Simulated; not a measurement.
# Rh: thermal expansion from first principles

Rhodium (Rh), cubic, space group Fm3̄m (No. 225), a = 3.829 Å. Computed with PBE phonons from the program in the quasi-harmonic approximation.

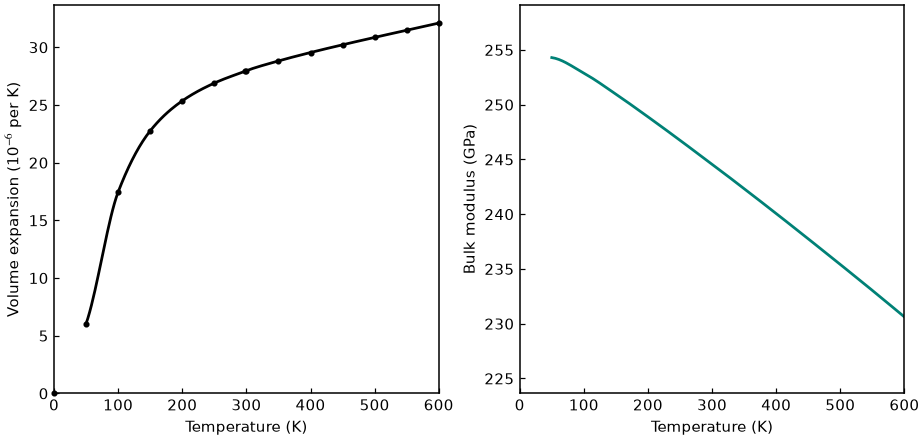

At 300 K the volume grows by 28.0 × 10⁻⁶ per kelvin, which is 9.3 × 10⁻⁶ for a length. The bulk modulus falls from 255 GPa near 0 K to 231 GPa at 600 K. These are quasi-harmonic values: phonons at several volumes, no other anharmonic effects.

Measured cost: 18 min on 4 threads of Arm Neoverse V1, shared host (DFPT phonons and thermal expansion, PBE, Rh, 1 atom, k-mesh 20×20×20, cutoff 487.2 eV, q-mesh 4×4×4).
